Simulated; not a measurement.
**Run report: CsAs, geometry relaxation (part 1 of 2)**

System: CsAs (Cmcm, 4 atoms in the cell).
Method: DFT PBEsol, scalar-relativistic, plane waves, PAW, no spin polarisation.

The structure was made by swapping elements on the sites of another compound; it need not be a known phase. It belongs to a series of runs on one base structure; here: Ba -> Cs, Ge -> As on all its sites, cell and atoms relaxed.

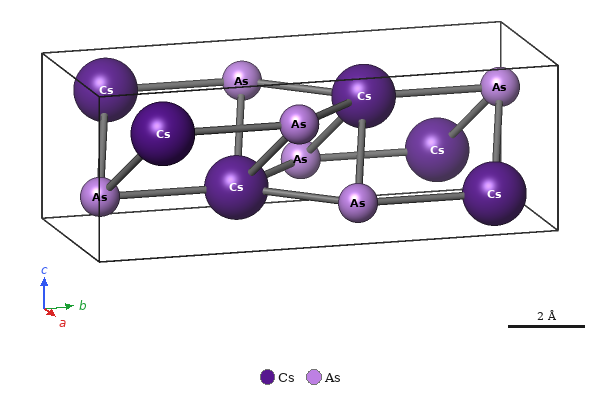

Figure 1. The structure as given in the input (ball-and-stick view of the cell 2 times as large as that of the calculation, set on its symmetry axes, seen slightly off an axis). An atom can appear more than once, as a periodic image.

**Input file**
```yaml
crystal:
  lattice:
    - [2.6354703572, -6.3270065803, 0.0]
    - [2.6354703572, 6.3270065803, 0.0]
    - [0.0, 0.0, 4.483098266]
  atoms:
    - { symbol: Cs, position: [0.8613302407, 0.1386697593, 0.75] }
    - { symbol: Cs, position: [0.1386697593, 0.8613302407, 0.25] }
    - { symbol: As, position: [0.564104632, 0.435895368, 0.75] }
    - { symbol: As, position: [0.435895368, 0.564104632, 0.25] }
basis:
  ecutwfc: 420
kpoints:
  mp_grid: { grid: [4, 4, 4] }
hamiltonian:
  xc: pbesol
scf:
  occupations: { method: gaussian, width: 0.1 }
output:
  forces: true
  stress: true
  eigenvalues: true
relax:
  adjacent_minimum: "off"
  f_tol: 0.05
  max_steps: 60
  cell: { stress_tol: 0.5 }
```

Machine: 1 thread of Arm Neoverse V1, 24 GiB of memory available, shared host.

Command:
```bash
dft run input.yaml --threads 1 --pin off --max-ram 2560MiB --backend cpu --events-out ev --progress --plain --runs-dir out
```

**What the program printed**
```
Engine: dft, aarch64-unknown-linux-gnu
Pseudopotentials: kind: paw
Pseudopotential: Cs, paw, valence charge 9, recommended cutoff 420 eV (normal), Cs.paw
Pseudopotential: As, paw, valence charge 15, recommended cutoff 420 eV (normal), As.paw
Functional definition: PBEsol
  exchange = pbesol_x
  correlation = pbesol_c
Crystal: 4 atoms, lattice volume = 149.508 Å³
Basis set: ecut = 420 eV, 2955 PW (Γ), exchange–correlation on 96×96×60 points (8 copies of the dense FFT grid, shifted against one another)
Bands: 29, of which v1, the nominal top of the filled ones, is band 24 counted from 1 (23 counted from 0)
Symmetry: 8 space group operations
Space group: Cmcm (ITA 63), of the structure as read, at distance tolerance 5.3e-5 Å
k-points: 21 of 64
Non-local potential: Cs, projectors of the file, l = 0: 3, l = 1: 2, l = 2: 2, l = 3: 2
Non-local potential: As, projectors of the file, l = 0: 2, l = 1: 2, l = 2: 3, l = 3: 1
PAW form: soft (Blöchl's): semilocal exchange-correlation on the pseudo side does not see the compensation charge
PAW frozen core: Cs, regenerated for the run's functional, and the local potential with it (the file was generated under x = pbe(κ = 0.804, μ = 0.2195149727645171), c = pbe(β = 0.06672455060314922))
PAW frozen core: As, regenerated for the run's functional, and the local potential with it (the file was generated under x = pbe(κ = 0.804, μ = 0.2195149727645171), c = pbe(β = 0.06672455060314922))
PAW one-centre angular grid: Cs, 194 points (default); XC on 64 Gauss nodes
PAW one-centre angular grid: As, 590 points (default); XC on 64 Gauss nodes
Initial density: superposition of atomic densities (neutral atoms: chi_scale 0, normalization atom), corrected by the library's trained network
Initial wavefunctions: pseudopotential atomic-orbital guess
Functional: x = pbesol(κ = 0.804, μ = 0.12345679012345678), c = pbesol(β = 0.046)
SCF iter   1: F=—  HF=-20799.044509 eV  |F-HF|=—  |Δ(HF+E_count)|=         —  Δρ=2.26e-3  dr2=1.86e-2  ethr=1.77e-3  ⟨swp⟩=6.8  Hψ=2668  notcnv=0
preconditioner: auto → LDOS  [insulator: Δε(μ)=0.192 eV  Ē_g=9.189 eV  σ=0.100 eV  W_gap=0.82  n_scr=26 (ndim 8)  ℏωp=14.9 eV  f_vac=0.057  D(μ)=1.00/eV (n_scr^D=2)  ε∞_Penn≈3.6  β→1.0]
SCF iter   2: F=—  HF=-20799.039558 eV  |F-HF|=—  |Δ(HF+E_count)|=   4.95e-3  Δρ=1.11e-3  dr2=3.30e-3  ethr=3.88e-5  ⟨swp⟩=2.0  Hψ=1309  notcnv=0  defer=10
SCF iter   3: F=—  HF=-20799.038262 eV  |F-HF|=—  |Δ(HF+E_count)|=   1.30e-3  Δρ=3.47e-4  dr2=4.55e-4  ethr=6.88e-6  ⟨swp⟩=2.0  Hψ=1097  notcnv=0  defer=10
SCF iter   4: F=—  HF=-20799.038044 eV  |F-HF|=—  |Δ(HF+E_count)|=   2.19e-4  Δρ=9.46e-5  dr2=3.12e-5  ethr=9.48e-7  ⟨swp⟩=2.0  Hψ=1096  notcnv=0  defer=10
SCF iter   5: F=—  HF=-20799.038026 eV  |F-HF|=—  |Δ(HF+E_count)|=   1.71e-5  Δρ=1.89e-5  dr2=1.00e-6  ethr=6.49e-8  ⟨swp⟩=2.0  Hψ=816  notcnv=0  defer=8
SCF iter   6: F=—  HF=-20799.038027 eV  |F-HF|=—  |Δ(HF+E_count)|=   1.09e-7  Δρ=6.59e-6  dr2=1.71e-7  ethr=2.08e-10  ⟨swp⟩=9.7  Hψ=3000  notcnv=0
SCF iter   7: F=-20799.038026 eV  HF=-20799.038026 eV  |F-HF|=3.74e-9  |Δ(HF+E_count)|=   3.54e-8  Δρ=1.74e-6  dr2=5.13e-9  ethr=2.08e-10  ⟨swp⟩=4.1  Hψ=2152  notcnv=0
SCF 1 converged in 7 iterations: F = -20799.038026 eV  dr2 = 5.13e-9
  greatest PAW one-centre occupation: 0.999 electrons in one spin orbital (limit 2), on the As atom at site 3 (counted from 0), in its partial waves of l = 2
relax step   1: F+E_penalty+E_count = -20799.03802649 eV  Δ(F+E_penalty+E_count) = +0.000e0 eV  max|allowed force component| = 1.420e0 eV/Å  Δτ_max = 0.0000 Å  P = -1.248 GPa  Ω = 149.508 Å³  (7 SCF iters, dr2 threshold 1.00e-7 eV, accepted)
Crystal: 4 atoms, lattice volume = 148.429 Å³
Basis set: ecut = 420 eV, 2919 PW (Γ), exchange–correlation on 96×96×60 points (8 copies of the dense FFT grid, shifted against one another)
Initial density: handed on by an earlier stage of this run
Initial wavefunctions: those handed on with the density
iter 1 solved again at ethr=4.21e-4 eV; its pass at ethr=3.10e-3 eV (dr2=2.02e-1 eV) is discarded
SCF iter   1: F=—  HF=-20799.481619 eV  |F-HF|=—  |Δ(HF+E_count)|=         —  Δρ=1.03e-2  dr2=2.05e-1  ethr=4.21e-4  ⟨swp⟩=1.4  Hψ=3275  notcnv=0
preconditioner: auto → LDOS  [insulator: Δε(μ)=0.318 eV  Ē_g=9.445 eV  σ=0.100 eV  W_gap=0.76  n_scr=26 (ndim 8)  ℏωp=14.9 eV  f_vac=0.053  D(μ)=2.85/eV (n_scr^D=12)  ε∞_Penn≈3.5  β→1.0]
SCF iter   2: F=—  HF=-20799.439799 eV  |F-HF|=—  |Δ(HF+E_count)|=   4.18e-2  Δρ=6.02e-3  dr2=9.15e-2  ethr=4.21e-4  ⟨swp⟩=3.5  Hψ=1330  notcnv=0
SCF iter   3: F=—  HF=-20799.407791 eV  |F-HF|=—  |Δ(HF+E_count)|=   3.20e-2  Δρ=6.88e-4  dr2=7.64e-4  ethr=1.91e-4  ⟨swp⟩=3.5  Hψ=1352  notcnv=0  defer=16
SCF iter   4: F=—  HF=-20799.407876 eV  |F-HF|=—  |Δ(HF+E_count)|=   8.55e-5  Δρ=2.10e-4  dr2=9.15e-5  ethr=1.59e-6  ⟨swp⟩=2.0  Hψ=842  notcnv=0  defer=16
SCF iter   5: F=—  HF=-20799.407872 eV  |F-HF|=—  |Δ(HF+E_count)|=   4.81e-6  Δρ=6.17e-5  dr2=1.06e-5  ethr=1.91e-7  ⟨swp⟩=2.0  Hψ=879  notcnv=0  defer=16
SCF iter   6: F=—  HF=-20799.407872 eV  |F-HF|=—  |Δ(HF+E_count)|=   5.37e-7  Δρ=2.45e-5  dr2=1.43e-6  ethr=2.21e-8  ⟨swp⟩=2.0  Hψ=1098  notcnv=0  defer=16
SCF iter   7: F=-20799.407872 eV  HF=-20799.407872 eV  |F-HF|=1.42e-7  |Δ(HF+E_count)|=   3.04e-7  Δρ=9.44e-6  dr2=1.55e-7  ethr=8.33e-10  ⟨swp⟩=10.2  Hψ=3192  notcnv=0
SCF 2 converged in 7 iterations: F = -20799.407872 eV  dr2 = 1.55e-7
relax step   2: F+E_penalty+E_count = -20799.40787164 eV  Δ(F+E_penalty+E_count) = -3.698e-1 eV  max|allowed force component| = 2.711e-1 eV/Å  Δτ_max = 0.1604 Å  P = -0.166 GPa  Ω = 148.429 Å³  energy of the carried Pulay correction = +4.487e-5 eV  (7 SCF iters, dr2 threshold 4.00e-7 eV, accepted)
Crystal: 4 atoms, lattice volume = 146.902 Å³
Basis set: ecut = 420 eV, 2883 PW (Γ), exchange–correlation on 96×96×60 points (8 copies of the dense FFT grid, shifted against one another)
iter 1 solved again at ethr=8.82e-6 eV; its pass at ethr=3.10e-3 eV (dr2=4.24e-3 eV) is discarded
SCF iter   1: F=—  HF=-20799.448821 eV  |F-HF|=—  |Δ(HF+E_count)|=         —  Δρ=1.86e-3  dr2=4.53e-3  ethr=8.82e-6  ⟨swp⟩=2.0  Hψ=3828  notcnv=0
preconditioner: auto → LDOS  [insulator: Δε(μ)=0.324 eV  Ē_g=9.511 eV  σ=0.100 eV  W_gap=0.76  n_scr=26 (ndim 8)  ℏωp=15.0 eV  f_vac=0.049  D(μ)=2.77/eV (n_scr^D=12)  ε∞_Penn≈3.5  β→1.0]
SCF iter   2: F=—  HF=-20799.448295 eV  |F-HF|=—  |Δ(HF+E_count)|=   5.26e-4  Δρ=9.06e-4  dr2=2.18e-3  ethr=8.82e-6  ⟨swp⟩=2.0  Hψ=1153  notcnv=0
SCF iter   3: F=—  HF=-20799.447506 eV  |F-HF|=—  |Δ(HF+E_count)|=   7.88e-4  Δρ=1.47e-4  dr2=3.60e-5  ethr=4.53e-6  ⟨swp⟩=3.0  Hψ=1088  notcnv=0
SCF iter   4: F=—  HF=-20799.447507 eV  |F-HF|=—  |Δ(HF+E_count)|=   4.82e-7  Δρ=4.30e-5  dr2=6.52e-6  ethr=7.50e-8  ⟨swp⟩=2.0  Hψ=863  notcnv=0
SCF iter   5: F=—  HF=-20799.447506 eV  |F-HF|=—  |Δ(HF+E_count)|=   4.07e-7  Δρ=1.68e-5  dr2=5.75e-7  ethr=1.36e-8  ⟨swp⟩=2.7  Hψ=1080  notcnv=0
SCF iter   6: F=-20799.447506 eV  HF=-20799.447506 eV  |F-HF|=3.07e-8  |Δ(HF+E_count)|=   2.88e-8  Δρ=4.29e-6  dr2=4.52e-8  ethr=8.33e-10  ⟨swp⟩=7.2  Hψ=2932  notcnv=0
SCF 3 converged in 6 iterations: F = -20799.447506 eV  dr2 = 4.52e-8
relax step   3: F+E_penalty+E_count = -20799.44750639 eV  Δ(F+E_penalty+E_count) = -3.963e-2 eV  max|allowed force component| = 4.877e-2 eV/Å  Δτ_max = 0.0241 Å  P = +0.076 GPa  Ω = 146.902 Å³  energy of the carried Pulay correction = +1.089e-4 eV  (6 SCF iters, dr2 threshold 4.00e-7 eV, accepted)
Initial wavefunctions: pseudopotential atomic-orbital guess (no wavefunctions were taken with the density)
iter 1 solved again at ethr=8.69e-8 eV; its pass at ethr=3.10e-3 eV (dr2=4.17e-5 eV) is discarded
SCF iter   1: F=—  HF=-20799.447515 eV  |F-HF|=—  |Δ(HF+E_count)|=         —  Δρ=3.13e-5  dr2=1.78e-7  ethr=8.69e-8  ⟨swp⟩=3.3  Hψ=4477  notcnv=0
preconditioner: auto → LDOS  [insulator: Δε(μ)=0.323 eV  Ē_g=9.511 eV  σ=0.100 eV  W_gap=0.76  n_scr=26 (ndim 8)  ℏωp=15.0 eV  f_vac=0.047  D(μ)=2.76/eV (n_scr^D=12)  ε∞_Penn≈3.5  β→1.0]
SCF iter   2: F=—  HF=-20799.447514 eV  |F-HF|=—  |Δ(HF+E_count)|=   6.62e-7  Δρ=2.23e-6  dr2=8.15e-9  ethr=3.71e-10  ⟨swp⟩=2.0  Hψ=1116  notcnv=0
SCF iter   3: F=—  HF=-20799.447514 eV  |F-HF|=—  |Δ(HF+E_count)|=  3.42e-10  Δρ=1.23e-6  dr2=5.43e-9  ethr=8.33e-12  ⟨swp⟩=7.5  Hψ=2722  notcnv=0
SCF iter   4: F=-20799.447514 eV  HF=-20799.447514 eV  |F-HF|=6.11e-10  |Δ(HF+E_count)|=   4.00e-9  Δρ=6.20e-7  dr2=9.99e-10  ethr=8.33e-12  ⟨swp⟩=4.0  Hψ=2178  notcnv=0
SCF 4 converged in 4 iterations: F = -20799.447514 eV  dr2 = 9.99e-10
relax step   4: F+E_penalty+E_count = -20799.44751427 eV  Δ(F+E_penalty+E_count) = -7.882e-6 eV  max|allowed force component| = 4.861e-2 eV/Å  Δτ_max = 0.0000 Å  P = +0.078 GPa  Ω = 146.902 Å³  stress off target by 3.51e-1 GPa  SCF on the basis re-selected at this cell (its energy is not comparable with the rows above)  (4 SCF iters)
```

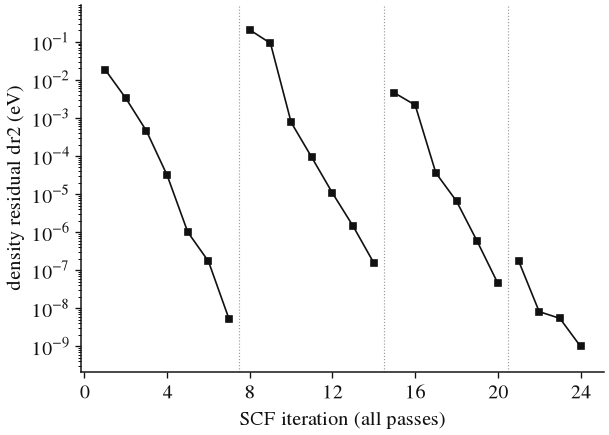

Figure 2. Convergence of the self-consistent field: density residual dr2 against the SCF iteration. The dotted lines part the SCF passes of the relaxation: geometry steps, rejected trials and re-solves on a re-selected basis. The passes take 7, 7, 6 and 4 iterations.

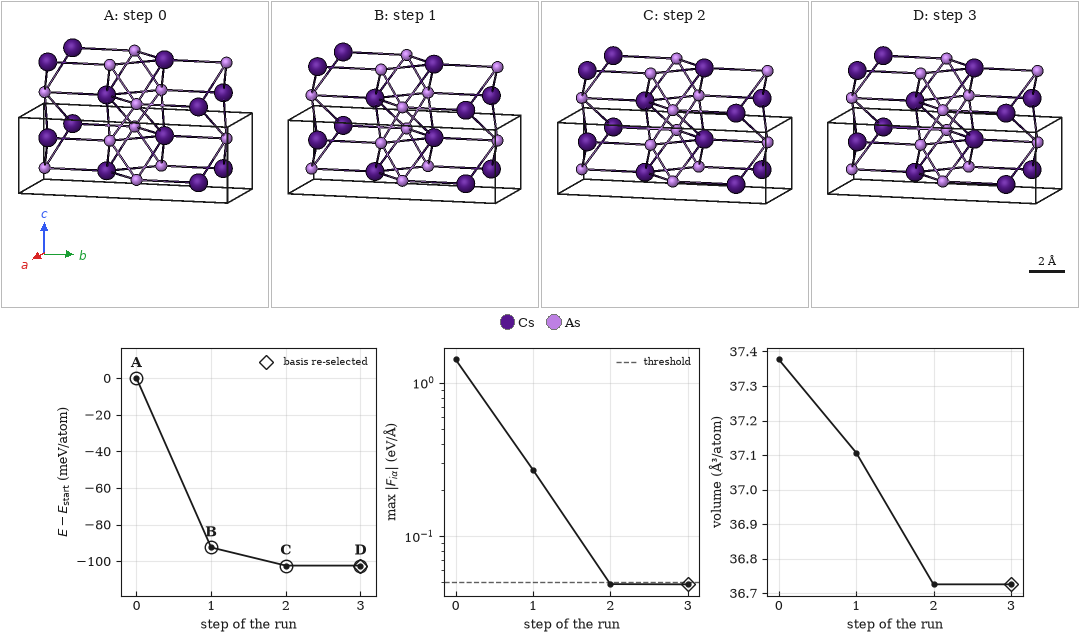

Figure 3. Frames of the relaxation (ball-and-stick view of the cell 2 times as large as that of the calculation, set on its symmetry axes, repeated 1 × 1 × 2, seen slightly off an axis) above the curves, on which the letters mark them (the first geometry is step 0 here and step 1 in the log).

Timing: the PBEsol cell relaxation behind this (4 atoms in its input) took 30 s of wall time on one thread of Arm Neoverse V1. The machine was shared, and the program was a development build.
